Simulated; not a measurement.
# MgIn2O4 (Fd-3m): converging the G0W0 gap, part 2 of 2

How do accuracy and time trade against each other in G0W0 on MgIn2O4 (Fd-3m)?

G0W0 on LDA, plane waves, PAW. Known limits of the many-body steps: not at the basis limit; no spin-orbit coupling; coarse k mesh.

So far. Step 4 (1019 empty bands, screening to 180 eV): Against the run with 4×4×4 mesh, 473 empty bands, screening to 108 eV, the gap moves by +0.14 eV.

**5. Changing the k mesh: 2×2×2 mesh, 473 empty bands, screening to 108 eV**

Only the mesh changes. It samples the long-range screening, which converges on its own terms. Bands and cutoff differ from the step before, so it is read against an earlier run that matches them.

The input, input.yaml:

```yaml
crystal:
  lattice:
    - [0.0, 4.529841, 4.529841]
    - [4.529841, 0.0, 4.529841]
    - [4.529841, 4.529841, 0.0]
  atoms:
    - { symbol: Mg, position: [0.75, 0.75, 0.75] }
    - { symbol: Mg, position: [0.5, 0.5, 0.5] }
    - { symbol: In, position: [0.625, 0.125, 0.125] }
    - { symbol: In, position: [0.125, 0.125, 0.125] }
    - { symbol: In, position: [0.125, 0.625, 0.125] }
    - { symbol: In, position: [0.125, 0.125, 0.625] }
    - { symbol: O, position: [0.369122, 0.369122, 0.369122] }
    - { symbol: O, position: [0.357366, 0.880878, 0.880878] }
    - { symbol: O, position: [0.880878, 0.880878, 0.357366] }
    - { symbol: O, position: [0.880878, 0.357366, 0.880878] }
    - { symbol: O, position: [0.369122, 0.369122, 0.892634] }
    - { symbol: O, position: [0.369122, 0.892634, 0.369122] }
    - { symbol: O, position: [0.880878, 0.880878, 0.880878] }
    - { symbol: O, position: [0.892634, 0.369122, 0.369122] }
kpoints:
  mp_grid: { grid: [2, 2, 2] }
hamiltonian:
  xc: lda
scf:
  occupations: { method: fixed }
gw:
  n_empty_bands: 473
  ecut_chi: 108
  qp_bands: [v4, c4]
  qp_kpoints: band_edges
  screening: { model: contour_deformation }
```

The run is started by

```bash
dft run input.yaml --threads 3 --pin off --max-ram 92160MiB --backend cuda --events-out ev --progress --plain --runs-dir out --devices 1 --max-vram 13GiB
```

Numbers of over 12 decimals in the logs are rounded to 6 here.

Output:

```text
GPUs: using 1 of 1 available (devices: 1).
[...]
GPU FFT provider: cuFFT
GPU libraries: cuBLAS 13.8.2, cuFFT 12.4.0, cuSOLVER 12.3.4
Crystal: 14 atoms, lattice volume = 185.900 Å³
Basis set: ecut = 420 eV, 3695 PW (Γ)
Bands: 74, of which v1, the nominal top of the filled ones, is band 60 counted from 1 (59 counted from 0)
Symmetry: 48 space group operations
[...]
k-points: 3 of 8
[...]
0    64     11.9174    -9.6715    -4.3639   -15.2046  0.7976    13.1252    13.0866  root
[...]
2    61     11.4828   -13.9220    -3.7176   -18.8859  0.7707    12.7740    12.7291  root
     2    62     11.4828   -13.9220    -3.7176   -18.8859  0.7707    12.7740    12.7291  root
     2    63     12.9939   -13.8883    -4.4274   -19.7820  0.7639    14.5413    14.4602  root
     2    64     12.9939   -13.8883    -4.4274   -19.7820  0.7639    14.5413    14.4602  root
[key lines of the parts left out:]
SCF converged after 7 iterations
Free energy (F): -30080.525477 eV
Fermi energy:    6.749775 eV
```

The job ended after 14 s (1 × NVIDIA H100 80GB HBM3 (shared by 6 runs) with 3 threads of AMD EPYC 7R13 (Zen 3), shared host; peak memory 1.3 GiB).

Numbers from this step:

```
bands summed                                 : 533
RPA ε∞ on this mesh (eigenvalues)            : 4.998, 4.998, 4.998
plane waves in the screening matrix          : 459
G0W0 gap on the mesh                         : 2.969 eV
k of the valence top                         : 0, 0, 0
k of the conduction bottom                   : 0, 0, 0
starting gap on the mesh                     : 1.681 eV
least direct G0W0 gap on the computed points : 2.969 eV
```

Against the run with 4×4×4 mesh, 473 empty bands, screening to 108 eV, the gap moves by −0.09 eV.

**6. Changing the frequency model: 4×4×4 mesh, 1019 empty bands, screening to 180 eV, plasmon pole**

A plasmon pole stands in for the full frequency dependence of the screening; this run shows what that costs in accuracy. Bands and cutoff differ from the step before, so it is read against an earlier run that matches them.

input.yaml: that of step 5 with these lines changed.

```diff
@@ -21,3 +21,3 @@
 kpoints:
-  mp_grid: { grid: [2, 2, 2] }
+  mp_grid: { grid: [4, 4, 4] }
 hamiltonian:
@@ -27,6 +27,6 @@
 gw:
-  n_empty_bands: 473
-  ecut_chi: 108
+  n_empty_bands: 1019
+  ecut_chi: 180.0
   qp_bands: [v4, c4]
   qp_kpoints: band_edges
-  screening: { model: contour_deformation }
+  screening: { model: godby_needs }
```

Output:

```text
GPUs: using 1 of 1 available (devices: 1).
[...]
GPU FFT provider: cuFFT
GPU libraries: cuBLAS 13.8.2, cuFFT 12.4.0, cuSOLVER 12.3.4
Crystal: 14 atoms, lattice volume = 185.900 Å³
Basis set: ecut = 420 eV, 3695 PW (Γ)
Bands: 74, of which v1, the nominal top of the filled ones, is band 60 counted from 1 (59 counted from 0)
Symmetry: 48 space group operations
[...]
k-points: 8 of 64
[...]
0    64     11.9119    -9.7642    -4.2717   -15.2252  0.8405    13.1082    13.1013  root
[...]
7    61     11.6376   -14.2666    -3.7538   -19.3482  0.8086    12.9720    12.9655  root
     7    62     11.6376   -14.2666    -3.7538   -19.3482  0.8086    12.9720    12.9655  root
     7    63     12.6102   -12.7452    -4.0289   -18.1004  0.8138    13.9431    13.9363  root
     7    64     12.6102   -12.7452    -4.0289   -18.1004  0.8138    13.9431    13.9363  root
[key lines of the parts left out:]
SCF converged after 7 iterations
Free energy (F): -30080.647178 eV
Fermi energy:    6.729504 eV
```

Wall time 1.9 min (1 × NVIDIA H100 80GB HBM3 (shared by 6 runs) with 3 threads); peak memory 9.3 GiB; 3.9 min of CPU time.

Numbers from this step:

| Property | Result |
| --- | --- |
| bands summed | 1079 |
| plasmon-pole fit frequency | 29.83 eV |
| RPA ε∞ on this mesh (eigenvalues) | 4.073, 4.073, 4.073 |
| plane waves in the screening matrix | 965 |
| G0W0 gap on the mesh | 3.182 eV |
| k of the valence top | 0, 0, 0 |
| k of the conduction bottom | 0, 0, 0 |
| starting gap on the mesh | 1.694 eV |
| least direct G0W0 gap on the computed points | 3.182 eV |

Against the run with 4×4×4 mesh, 1019 empty bands, screening to 180 eV, the gap moves by −0.012 eV.

**7. Changing the files and raising the bands: 4×4×4 mesh, 1511 empty bands, screening to 234 eV, hard PAW files**

Other atomic data (hard PAW) test the pseudisation: the cutoff goes from 420 to 930 eV and the valence electrons from 120 to 152, which opens shells that were frozen. Bands and screening cutoff change too, so the step is no clean test of the files.

input.yaml: that of step 6 with these lines changed.

```diff
@@ -24,2 +24,3 @@
   xc: lda
+  pseudopotentials: { kind: paw, source: dft }
 scf:
@@ -27,6 +28,6 @@
 gw:
-  n_empty_bands: 1019
-  ecut_chi: 180.0
+  n_empty_bands: 1511
+  ecut_chi: 234.0
   qp_bands: [v4, c4]
   qp_kpoints: band_edges
-  screening: { model: godby_needs }
+  screening: { model: contour_deformation }
```

Output:

```text
GPUs: using 1 of 1 available (devices: 1).
[...]
GPU FFT provider: cuFFT
GPU libraries: cuBLAS 13.8.2, cuFFT 12.4.0, cuSOLVER 12.3.4
Crystal: 14 atoms, lattice volume = 185.900 Å³
Basis set: ecut = 930 eV, 12039 PW (Γ)
Bands: 92, of which v1, the nominal top of the filled ones, is band 76 counted from 1 (75 counted from 0)
Symmetry: 48 space group operations
[...]
k-points: 8 of 64
[...]
0    80     12.9963    -9.7650    -4.4116   -15.2285  0.8138    14.0630    14.0482  root
[...]
7    77     12.7284   -14.2701    -4.0416   -19.3547  0.7773    13.7887    13.7712  root
     7    78     12.7284   -14.2701    -4.0416   -19.3547  0.7773    13.7887    13.7712  root
     7    79     13.6993   -12.7465    -4.2930   -18.1041  0.7805    14.7833    14.7639  root
     7    80     13.6993   -12.7465    -4.2930   -18.1041  0.7805    14.7833    14.7639  root
[key lines of the parts left out:]
SCF converged after 9 iterations
Free energy (F): -43557.927860 eV
Fermi energy:    7.816216 eV
```

Elapsed: 4.8 min, on 1 × NVIDIA H100 80GB HBM3 (shared by 6 runs) with 3 threads; peak memory 8.6 GiB.

This step gave:

- bands summed: 1587
- RPA ε∞ on this mesh (eigenvalues): 4.066, 4.066, 4.066
- plane waves in the screening matrix: 1459
- G0W0 gap on the mesh: 3.272 eV
- k of the valence top: 0, 0, 0
- k of the conduction bottom: 0, 0, 0
- starting gap on the mesh: 1.698 eV
- least direct G0W0 gap on the computed points: 3.272 eV

Against the run with 4×4×4 mesh, 1019 empty bands, screening to 180 eV, the gap moves by +0.08 eV.

**8. The runs together**

Times are wall times on 1 × NVIDIA H100 80GB HBM3 (shared by 6 runs) with 3 threads of AMD EPYC 7R13 (Zen 3), shared host, good to a factor of about two.

| mesh | files | frequency | bands summed | cutoff (eV) | start (eV) | G0W0 (eV) | time | host memory (GiB) |
| --- | --- | --- | --- | --- | --- | --- | --- | --- |
| 4×4×4 | default PAW | contour deformation | 227 | 54 | 1.694 | 2.944 | 17 s | 1.3 |
| 4×4×4 | default PAW | contour deformation | 533 | 108 | 1.694 | 3.058 | 33 s | 1.9 |
| 4×4×4 | default PAW | contour deformation | 1079 | 180 | 1.694 | 3.193 | 66 s | 3.7 |
| 2×2×2 | default PAW | contour deformation | 533 | 108 | 1.681 | 2.969 | 14 s | 1.3 |
| 4×4×4 | default PAW | plasmon pole | 1079 | 180 | 1.694 | 3.182 | 1.9 min | 9.3 |
| 4×4×4 | hard PAW | contour deformation | 1587 | 234 | 1.698 | 3.272 | 4.8 min | 8.6 |

How the two edges are built up, in eV (the quasiparticle level is the starting level plus Σx plus Σc less Vxc):

| run | edge | start | Σx | Σc | Vxc | Z | QP |
| --- | --- | --- | --- | --- | --- | --- | --- |
| 227 bands | valence top | 6.73 | -26.72 | 4.74 | -21.77 | 0.75 | 6.52 |
| 227 bands | conduction bottom | 8.42 | -11.33 | -2.88 | -15.25 | 0.82 | 9.46 |
| 533 bands | valence top | 6.73 | -26.72 | 4.47 | -21.77 | 0.74 | 6.25 |
| 533 bands | conduction bottom | 8.42 | -11.33 | -3.03 | -15.25 | 0.82 | 9.30 |
| 1079 bands | valence top | 6.73 | -26.72 | 4.21 | -21.77 | 0.74 | 5.99 |
| 1079 bands | conduction bottom | 8.42 | -11.33 | -3.16 | -15.25 | 0.82 | 9.18 |

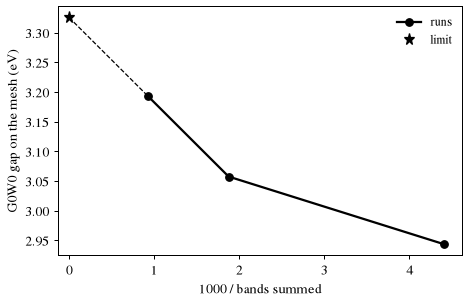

The gap against one over the number of bands; the dashed line carries the two highest rungs to the limit.

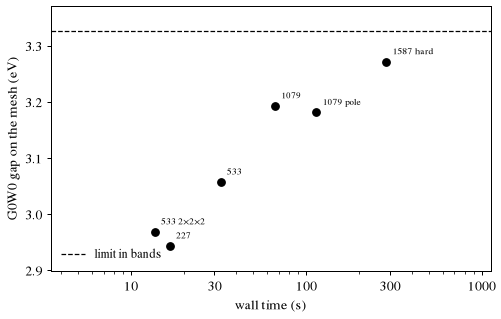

Result against wall time.

**9. Outcome**

```
227 bands, 54 eV                    : 2.944 eV
533 bands, 108 eV                   : 3.058 eV
1079 bands, 180 eV                  : 3.193 eV
estimated limit in bands and cutoff : 3.33 eV
mesh and start                      : 4×4×4, LDA
```

**Reading.** A line in one over the bands through the two highest rungs gives 3.33 eV, +0.13 eV from the top rung; the pair below gives 3.14 eV, so the estimate is still climbing. The rungs stand 0.38 eV (227 bands), 0.27 eV (533 bands) and 0.13 eV (1079 bands) from it. From 227 to 1079 bands the gap moves by +0.25 eV while the time grows 4.0-fold. Σc changes by −0.53 eV at the valence top and −0.28 eV at the conduction bottom, so both edges matter. On the 2×2×2 mesh in place of 4×4×4 the gap differs by −0.09 eV, of which −0.01 eV is already in the start. The plasmon-pole model gives −0.01 eV against contour deformation, 1 % of the correction, and saved no time in this program. With hard PAW files and 1587 bands the gap is 3.27 eV; the line for the default PAW files gives 3.24 eV at that count, a difference of +0.04 eV that holds the line's own error too. The many-body steps are scalar-relativistic: spin-orbit coupling is not in them.

[Paths, hosts, dates, memory and timing lines, banners, echoed tables and standing remarks are left out of the program output.]

[Logs are printed without paths, hosts, clocks, repeated set-up lines and the standing remarks that a program may print on its own settings, such as how far it seeks lower states.]

[Runs of the session that timed out or met a known fault of the program may be left out.]

[Cells called generated may have been cut or substituted from an entry of the Crystallography Open Database or the Materials Project.]

[Hosts, paths, dates, database ids (printed as entryN), source tags and the programs' standing remarks are cut or masked in the printed files.]
